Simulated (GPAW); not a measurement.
# Momentum dependence of losses in SnSe₂

SnSe₂ in the trigonal space group P3̄m1; a = 3.811 Å and c = 6.136 Å. GPAW computed the loss function with RPBE in the random-phase approximation, with local fields, on 12 × 12 × 6 k-points and with Lorentzian lines of 0.20 eV full width. Each curve belongs to one momentum that the fast electron hands over, and is widened by a Gaussian of 0.8 eV, much as a spectrometer would do.

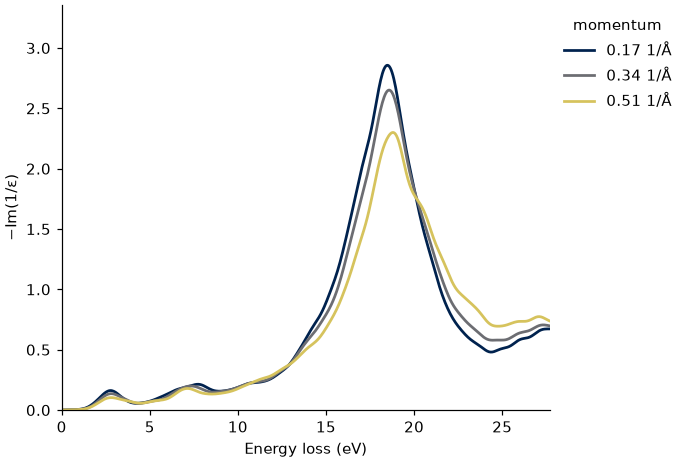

| momentum (1/Å) | highest point (eV) | its height |
| --- | --- | --- |
| 0.17 | 18.5 | 2.86 |
| 0.34 | 18.6 | 2.65 |
| 0.51 | 18.8 | 2.30 |

The highest point hardly moves, staying within 0.3 eV, while its height goes from 2.86 to 2.30. The momentum points along the main axis.

Small ripples in the curves can come from the mesh.

Measured cost of this study's runs, whether or not they are used above (GPAW, RPBE, SnSe2, 3 atoms, cutoff 450 eV), all on 1 thread of Arm Neoverse V2, shared host:

| run | k-mesh | local-field cutoff | wall time |
| --- | --- | --- | --- |
| SCF | 7×7×4 | – | 20 s |
| states at fixed density | 12×12×6 | – | 6.8 min |
| loss spectrum | 12×12×6 | 80 eV | 1.9 min |

Each time is that of one step. Some steps read the files of earlier runs, which need not all be listed here.
